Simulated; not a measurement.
## Run report: ZrPbO3, geometry relaxation (part 1 of 2)

- system: ZrPbO3 (Amm2, 5 atoms in the cell)
- method: DFT, PBEsol, plane waves, PAW, no spin polarisation

The structure derives from an entry of the Crystallography Open Database. Figures and captions count atoms from 1; the log counts them from 0 in places.

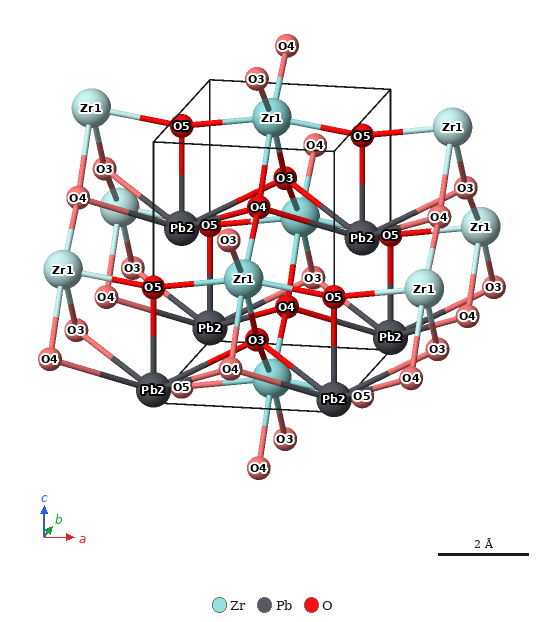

The structure as given in the input (ball-and-stick view of the cell 2 times as large as that of the calculation, set on its symmetry axes, seen slightly off an axis; neighbours outside the cell are drawn fainter; atoms are numbered from 1 in the order of the input).

Summary

```csv
quantity,value
outcome,converged
space group (tolerance 0.01 Å),Amm2 (38)
electrons treated,44
free energy,−17571.0384 eV
Fermi energy,10.816 eV
gap on the k-point mesh,2.59 eV
pressure,0.00 GPa
final volume,72.31 Å³
largest force (length of the vector) at the end,0.003 eV/Å
final cell,"a = 4.116 Å, b = 4.192 Å, c = 4.192 Å, α = 88.71°, β = 90.00°, γ = 90.00°"
hardware,"4 threads of Arm Neoverse V1, 24 GiB of memory available, shared host"
wall time,32 s (CPU time 2.1 min)
peak memory,0.51 GiB
```

Remarks

Settings chosen away from the usual ones: scf.n_extra_bands set to 32. Spin–orbit coupling is left out, which matters for Pb.

Input file
```yaml
crystal:
  lattice:
    - [4.1186317505, 0.0, 0.0]
    - [0.0, 2.9313739193, 2.994550531]
    - [0.0, -2.9313739193, 2.994550531]
  atoms:
    - { symbol: Zr, position: [0.5, 0.4922595802, 0.4922595802] }
    - { symbol: Pb, position: [0.0, 0.0497007194, 0.0497007194] }
    - { symbol: O, position: [0.5, 0.438161223, 0.9707368223] }
    - { symbol: O, position: [0.5, 0.9707368223, 0.438161223] }
    - { symbol: O, position: [0.0, 0.4421416552, 0.4421416552] }
basis:
  ecutwfc: 420
kpoints:
  mp_grid: { grid: [6, 6, 6] }
hamiltonian:
  xc: pbesol
scf:
  occupations: { method: gaussian, width: 0.02 }
  n_extra_bands: 32
output:
  forces: true
  eigenvalues: true
  stress: true
relax:
  adjacent_minimum: "off"
  f_tol: 0.005
  max_steps: 80
  cell: { stress_tol: 0.05 }
```

Launch command:
```bash
dft run input.yaml --threads 4 --pin off --max-ram 10240MiB --backend cpu --events-out ev --progress --plain --runs-dir out
```

What the program printed
```
scf.n_extra_bands = 32 over 22 filled bands (N_el = 44.0): the run solves 54 bands
Engine: dft, aarch64-unknown-linux-gnu
Pseudopotentials: kind: paw
Pseudopotential: Zr, paw, valence charge 12, recommended cutoff 420 eV (normal), Zr.paw
Pseudopotential: Pb, paw, valence charge 14, recommended cutoff 420 eV (normal), Pb.paw
Pseudopotential: O, paw, valence charge 6, recommended cutoff 420 eV (normal), O.paw
Functional definition: PBEsol
  exchange = pbesol_x
  correlation = pbesol_c
Crystal: 5 atoms, lattice volume = 72.308 Å³
Basis set: ecut = 420 eV, 1383 PW (Γ), exchange–correlation on 60×60×60 points (8 copies of the dense FFT grid, shifted against one another)
Bands: 54, of which v1, the nominal top of the filled ones, is band 22 counted from 1 (21 counted from 0)
Symmetry: 4 space group operations
Space group: Amm2 (ITA 38), of the structure as read, at distance tolerance 4.2e-5 Å
k-points: 52 of 216 (time reversal used)
Non-local potential: Zr, projectors of the file, l = 0: 3, l = 1: 2, l = 2: 2, l = 3: 2
Non-local potential: Pb, projectors of the file, l = 0: 2, l = 1: 2, l = 2: 2, l = 3: 2
Non-local potential: O, projectors of the file, l = 0: 2, l = 1: 2, l = 2: 1
PAW form: soft (Blöchl's): semilocal exchange-correlation on the pseudo side does not see the compensation charge
PAW frozen core: Zr, regenerated for the run's functional, and the local potential with it (the file was generated under x = pbe(κ = 0.804, μ = 0.2195149727645171), c = pbe(β = 0.06672455060314922))
PAW frozen core: Pb, regenerated for the run's functional, and the local potential with it (the file was generated under x = pbe(κ = 0.804, μ = 0.2195149727645171), c = pbe(β = 0.06672455060314922))
PAW frozen core: O, regenerated for the run's functional, and the local potential with it (the file was generated under x = pbe(κ = 0.804, μ = 0.2195149727645171), c = pbe(β = 0.06672455060314922))
PAW one-centre angular grid: Zr, 590 points (default); XC on 64 Gauss nodes
PAW one-centre angular grid: Pb, 590 points (default); XC on 64 Gauss nodes
PAW one-centre angular grid: O, 110 points (default); XC on 64 Gauss nodes
Initial density: superposition of atomic densities (neutral atoms: chi_scale 0, normalization atom), corrected by the library's trained network
Initial wavefunctions: pseudopotential atomic-orbital guess
Functional: x = pbesol(κ = 0.804, μ = 0.12345679012345678), c = pbesol(β = 0.046)
SCF iter   1: F=—  HF=-17571.085419 eV  |F-HF|=—  |Δ(HF+E_count)|=         —  Δρ=1.77e-2  dr2=2.03e-1  ethr=1.77e-3  ⟨swp⟩=6.2  Hψ=14219  notcnv=0  defer=791
preconditioner: auto → Resta (q_TF=auto, 2.512 Å⁻¹)  ε∞=2.1  [insulator: Δε(μ)=2.441 eV  Ē_g=27.529 eV  σ=0.020 eV  W_gap=1.00  n_scr=18 (ndim 8)  ℏωp=28.3 eV  f_vac=0.003  D(μ)=0.00/eV (n_scr^D=0)  ε∞_Penn≈2.1]
SCF iter   2: F=—  HF=-17571.048035 eV  |F-HF|=—  |Δ(HF+E_count)|=   3.74e-2  Δρ=7.38e-3  dr2=4.24e-2  ethr=4.60e-4  ⟨swp⟩=2.0  Hψ=3560  notcnv=0  defer=1272
SCF iter   3: F=—  HF=-17571.038716 eV  |F-HF|=—  |Δ(HF+E_count)|=   9.32e-3  Δρ=9.78e-4  dr2=7.72e-4  ethr=9.63e-5  ⟨swp⟩=2.0  Hψ=2305  notcnv=0  defer=1310
SCF iter   4: F=—  HF=-17571.038506 eV  |F-HF|=—  |Δ(HF+E_count)|=   2.10e-4  Δρ=7.89e-5  dr2=2.93e-6  ethr=1.75e-6  ⟨swp⟩=2.4  Hψ=2252  notcnv=0  defer=1310
SCF iter   5: F=—  HF=-17571.038439 eV  |F-HF|=—  |Δ(HF+E_count)|=   6.62e-5  Δρ=2.08e-5  dr2=2.29e-7  ethr=6.66e-9  ⟨swp⟩=2.0  Hψ=2624  notcnv=0  defer=1310
SCF iter   6: F=-17571.038439 eV  HF=-17571.038439 eV  |F-HF|=1.77e-9  |Δ(HF+E_count)|=   3.75e-8  Δρ=4.56e-6  dr2=1.35e-8  ethr=2.27e-10  ⟨swp⟩=14.6  Hψ=20345  notcnv=0
SCF 1 converged in 6 iterations: F = -17571.038439 eV  dr2 = 1.35e-8
  greatest PAW one-centre occupation: 0.996 electrons in one spin orbital (limit 2), on the Zr atom at site 0 (counted from 0), in its partial waves of l = 0
relax step   1: F+E_penalty+E_count = -17571.03843942 eV  Δ(F+E_penalty+E_count) = +0.000e0 eV  max|allowed force component| = 7.098e-3 eV/Å  Δτ_max = 0.0000 Å  P = -0.013 GPa  Ω = 72.308 Å³  (6 SCF iters, dr2 threshold 1.00e-7 eV, accepted)
Crystal: 5 atoms, lattice volume = 72.301 Å³
Initial density: handed on by an earlier stage of this run
Initial wavefunctions: those handed on with the density
iter 1 solved again at ethr=1.85e-8 eV; its pass at ethr=3.10e-3 eV (dr2=8.15e-6 eV) is discarded
SCF iter   1: F=—  HF=-17571.038567 eV  |F-HF|=—  |Δ(HF+E_count)|=         —  Δρ=1.31e-4  dr2=8.33e-6  ethr=1.85e-8  ⟨swp⟩=4.8  Hψ=12911  notcnv=0  defer=2
preconditioner: auto → Resta (q_TF=auto, 2.512 Å⁻¹)  ε∞=2.1  [insulator: Δε(μ)=2.591 eV  Ē_g=27.602 eV  σ=0.020 eV  W_gap=1.00  n_scr=18 (ndim 8)  ℏωp=28.3 eV  f_vac=0.001  D(μ)=0.00/eV (n_scr^D=0)  ε∞_Penn≈2.1]
SCF iter   2: F=—  HF=-17571.038498 eV  |F-HF|=—  |Δ(HF+E_count)|=   6.83e-5  Δρ=6.74e-5  dr2=2.24e-6  ethr=1.85e-8  ⟨swp⟩=1.4  Hψ=3084  notcnv=0
iter 3 did not close the SCF: its close was put off for the readings that it lacked (scf_convergence_deferred on its scf_iter line)
SCF iter   3: F=-17571.038498 eV  HF=-17571.038498 eV  |F-HF|=7.48e-9  |Δ(HF+E_count)|=   6.93e-8  Δρ=6.94e-6  dr2=3.90e-8  ethr=5.09e-9  ⟨swp⟩=1.3  Hψ=2861  notcnv=0
iter 4 did not close the SCF: its close was put off for the readings that it lacked (scf_convergence_deferred on its scf_iter line)
SCF iter   4: F=-17571.038498 eV  HF=-17571.038498 eV  |F-HF|=5.78e-10  |Δ(HF+E_count)|=   5.45e-9  Δρ=1.68e-6  dr2=2.10e-9  ethr=8.86e-11  ⟨swp⟩=2.6  Hψ=4456  notcnv=0
iter 5 did not close the SCF: its close was put off for the readings that it lacked (scf_convergence_deferred on its scf_iter line)
SCF iter   5: F=-17571.038498 eV  HF=-17571.038498 eV  |F-HF|=6.55e-11  |Δ(HF+E_count)|=  1.53e-10  Δρ=3.77e-7  dr2=1.25e-10  ethr=4.78e-12  ⟨swp⟩=2.4  Hψ=4487  notcnv=0
SCF iter   6: F=-17571.038498 eV  HF=-17571.038498 eV  |F-HF|=7.28e-12  |Δ(HF+E_count)|=  2.18e-11  Δρ=8.06e-8  dr2=3.15e-12  ethr=1.00e-12  ⟨swp⟩=3.7  Hψ=8297  notcnv=0
SCF 2 converged in 6 iterations: F = -17571.038498 eV  dr2 = 3.15e-12
relax step   2: F+E_penalty+E_count = -17571.03849817 eV  Δ(F+E_penalty+E_count) = -5.875e-5 eV  max|allowed force component| = 6.189e-3 eV/Å  Δτ_max = 0.0010 Å  P = +0.020 GPa  Ω = 72.301 Å³  energy of the carried Pulay correction = +2.407e-5 eV  (6 SCF iters, dr2 threshold 4.67e-8 eV, accepted)
Crystal: 5 atoms, lattice volume = 72.316 Å³
iter 1 solved again at ethr=1.43e-8 eV; its pass at ethr=3.10e-3 eV (dr2=6.31e-6 eV) is discarded
SCF iter   1: F=—  HF=-17571.038531 eV  |F-HF|=—  |Δ(HF+E_count)|=         —  Δρ=1.01e-4  dr2=5.86e-6  ethr=1.43e-8  ⟨swp⟩=2.7  Hψ=10814  notcnv=0  defer=1
preconditioner: auto → Resta (q_TF=auto, 2.511 Å⁻¹)  ε∞=2.1  [insulator: Δε(μ)=2.590 eV  Ē_g=27.599 eV  σ=0.020 eV  W_gap=1.00  n_scr=18 (ndim 8)  ℏωp=28.3 eV  f_vac=0.001  D(μ)=0.00/eV (n_scr^D=0)  ε∞_Penn≈2.1]
SCF iter   2: F=—  HF=-17571.038462 eV  |F-HF|=—  |Δ(HF+E_count)|=   6.87e-5  Δρ=4.75e-5  dr2=1.52e-6  ethr=1.33e-8  ⟨swp⟩=2.3  Hψ=4117  notcnv=0
SCF iter   3: F=—  HF=-17571.038462 eV  |F-HF|=—  |Δ(HF+E_count)|=   2.76e-7  Δρ=5.47e-6  dr2=3.52e-8  ethr=3.44e-9  ⟨swp⟩=1.4  Hψ=2849  notcnv=0
iter 4 did not close the SCF: its close was put off for the readings that it lacked (scf_convergence_deferred on its scf_iter line)
SCF iter   4: F=-17571.038462 eV  HF=-17571.038462 eV  |F-HF|=1.15e-9  |Δ(HF+E_count)|=   1.09e-8  Δρ=1.13e-6  dr2=1.52e-9  ethr=8.01e-11  ⟨swp⟩=2.2  Hψ=3569  notcnv=0
iter 5 did not close the SCF: its close was put off for the readings that it lacked (scf_convergence_deferred on its scf_iter line)
SCF iter   5: F=-17571.038462 eV  HF=-17571.038462 eV  |F-HF|=4.37e-11  |Δ(HF+E_count)|=  3.38e-10  Δρ=3.54e-7  dr2=9.47e-11  ethr=3.44e-12  ⟨swp⟩=2.3  Hψ=4187  notcnv=0
SCF iter   6: F=-17571.038462 eV  HF=-17571.038462 eV  |F-HF|=3.64e-12  |Δ(HF+E_count)|=  1.82e-11  Δρ=8.17e-8  dr2=4.12e-12  ethr=1.00e-12  ⟨swp⟩=4.3  Hψ=8989  notcnv=0
SCF 3 converged in 6 iterations: F = -17571.038462 eV  dr2 = 4.12e-12
relax step   3: F+E_penalty+E_count = -17571.03846180 eV  Δ(F+E_penalty+E_count) = +3.637e-5 eV  max|allowed force component| = 5.128e-3 eV/Å  Δτ_max = 0.0005 Å  P = -0.004 GPa  Ω = 72.316 Å³  energy of the carried Pulay correction = -2.793e-5 eV  (6 SCF iters, dr2 threshold 2.08e-8 eV, accepted)
Crystal: 5 atoms, lattice volume = 72.309 Å³
iter 1 solved again at ethr=1.67e-9 eV; its pass at ethr=3.10e-3 eV (dr2=7.34e-7 eV) is discarded
SCF iter   1: F=—  HF=-17571.038556 eV  |F-HF|=—  |Δ(HF+E_count)|=         —  Δρ=4.05e-5  dr2=7.59e-7  ethr=1.67e-9  ⟨swp⟩=2.2  Hψ=10255  notcnv=0
preconditioner: auto → Resta (q_TF=auto, 2.512 Å⁻¹)  ε∞=2.1  [insulator: Δε(μ)=2.591 eV  Ē_g=27.600 eV  σ=0.020 eV  W_gap=1.00  n_scr=18 (ndim 8)  ℏωp=28.3 eV  f_vac=0.001  D(μ)=0.00/eV (n_scr^D=0)  ε∞_Penn≈2.1]
SCF iter   2: F=—  HF=-17571.038488 eV  |F-HF|=—  |Δ(HF+E_count)|=   6.77e-5  Δρ=1.78e-5  dr2=1.34e-7  ethr=1.67e-9  ⟨swp⟩=2.0  Hψ=4095  notcnv=0
SCF iter   3: F=—  HF=-17571.038488 eV  |F-HF|=—  |Δ(HF+E_count)|=   3.02e-8  Δρ=3.51e-6  dr2=6.55e-9  ethr=3.05e-10  ⟨swp⟩=1.2  Hψ=2819  notcnv=0
iter 4 did not close the SCF: its close was put off for the readings that it lacked (scf_convergence_deferred on its scf_iter line)
SCF iter   4: F=-17571.038488 eV  HF=-17571.038488 eV  |F-HF|=4.00e-11  |Δ(HF+E_count)|=  8.59e-10  Δρ=4.08e-7  dr2=1.42e-10  ethr=1.49e-11  ⟨swp⟩=1.5  Hψ=2843  notcnv=0
iter 5 did not close the SCF: its close was put off for the readings that it lacked (scf_convergence_deferred on its scf_iter line)
SCF iter   5: F=-17571.038488 eV  HF=-17571.038488 eV  |F-HF|=3.64e-12  |Δ(HF+E_count)|=  7.28e-12  Δρ=1.33e-7  dr2=7.75e-12  ethr=1.00e-12  ⟨swp⟩=1.8  Hψ=3335  notcnv=0
SCF iter   6: F=-17571.038488 eV  HF=-17571.038488 eV  |F-HF|=7.28e-12  |Δ(HF+E_count)|=  3.64e-12  Δρ=2.62e-8  dr2=4.56e-13  ethr=1.00e-12  ⟨swp⟩=4.6  Hψ=9874  notcnv=0
SCF 4 converged in 6 iterations: F = -17571.038488 eV  dr2 = 4.56e-13
relax step   4: F+E_penalty+E_count = -17571.03848843 eV  Δ(F+E_penalty+E_count) = -2.663e-5 eV  max|allowed force component| = 2.585e-3 eV/Å  Δτ_max = 0.0005 Å  P = +0.001 GPa  Ω = 72.309 Å³  energy of the carried Pulay correction = -2.892e-6 eV  (6 SCF iters, dr2 threshold 1.64e-9 eV, accepted)
Initial wavefunctions: pseudopotential atomic-orbital guess (no wavefunctions were taken with the density)
iter 1 solved again at ethr=1.85e-8 eV; its pass at ethr=3.10e-3 eV (dr2=8.12e-6 eV) is discarded
SCF iter   1: F=—  HF=-17571.038505 eV  |F-HF|=—  |Δ(HF+E_count)|=         —  Δρ=9.25e-6  dr2=8.00e-9  ethr=1.85e-8  ⟨swp⟩=8.5  Hψ=25146  notcnv=0  defer=4
SCF iter   2: F=—  HF=-17571.038440 eV  |F-HF|=—  |Δ(HF+E_count)|=   6.50e-5  Δρ=4.47e-6  dr2=1.98e-9  ethr=1.82e-11  ⟨swp⟩=3.0  Hψ=5177  notcnv=0  defer=3
SCF iter   3: F=—  HF=-17571.038440 eV  |F-HF|=—  |Δ(HF+E_count)|=   4.35e-9  Δρ=1.99e-6  dr2=3.86e-10  ethr=4.49e-12  ⟨swp⟩=1.4  Hψ=2868  notcnv=0  defer=3
iter 4 did not close the SCF: its close was put off for the readings that it lacked (scf_convergence_deferred on its scf_iter line)
SCF iter   4: F=-17571.038440 eV  HF=-17571.038440 eV  |F-HF|=3.64e-12  |Δ(HF+E_count)|=   1.22e-9  Δρ=1.05e-7  dr2=4.19e-12  ethr=1.00e-12  ⟨swp⟩=2.0  Hψ=3970  notcnv=0  defer=3
iter 5 did not close the SCF: its close was put off for the readings that it lacked (scf_convergence_deferred on its scf_iter line)
SCF iter   5: F=-17571.038440 eV  HF=-17571.038440 eV  |F-HF|=7.28e-12  |Δ(HF+E_count)|=    0.00e0  Δρ=3.59e-8  dr2=4.30e-13  ethr=1.00e-12  ⟨swp⟩=1.2  Hψ=2679  notcnv=0  defer=3
iter 6 did not close the SCF: its close was put off for the readings that it lacked (scf_convergence_deferred on its scf_iter line)
SCF iter   6: F=-17571.038440 eV  HF=-17571.038440 eV  |F-HF|=1.09e-11  |Δ(HF+E_count)|=    0.00e0  Δρ=1.59e-8  dr2=5.53e-14  ethr=1.00e-12  ⟨swp⟩=1.3  Hψ=2673  notcnv=0  defer=3
iter 7 did not close the SCF: its close was put off for the readings that it lacked (scf_convergence_deferred on its scf_iter line)
SCF iter   7: F=-17571.038440 eV  HF=-17571.038440 eV  |F-HF|=3.64e-12  |Δ(HF+E_count)|=  7.28e-12  Δρ=7.54e-9  dr2=9.05e-15  ethr=1.00e-12  ⟨swp⟩=1.4  Hψ=2686  notcnv=0  defer=3
SCF iter   8: F=-17571.038440 eV  HF=-17571.038440 eV  |F-HF|=3.64e-12  |Δ(HF+E_count)|=  1.09e-11  Δρ=3.46e-9  dr2=1.84e-15  ethr=1.00e-12  ⟨swp⟩=3.8  Hψ=9087  notcnv=0
SCF 5 converged in 8 iterations: F = -17571.038440 eV  dr2 = 1.84e-15
relax step   5: F+E_penalty+E_count = -17571.03843971 eV  Δ(F+E_penalty+E_count) = +4.872e-5 eV  max|allowed force component| = 2.603e-3 eV/Å  Δτ_max = 0.0000 Å  P = +0.001 GPa  Ω = 72.309 Å³  stress off target by 1.66e-2 GPa  SCF on the basis re-selected at this cell (its energy is not comparable with the rows above)  (8 SCF iters)
```
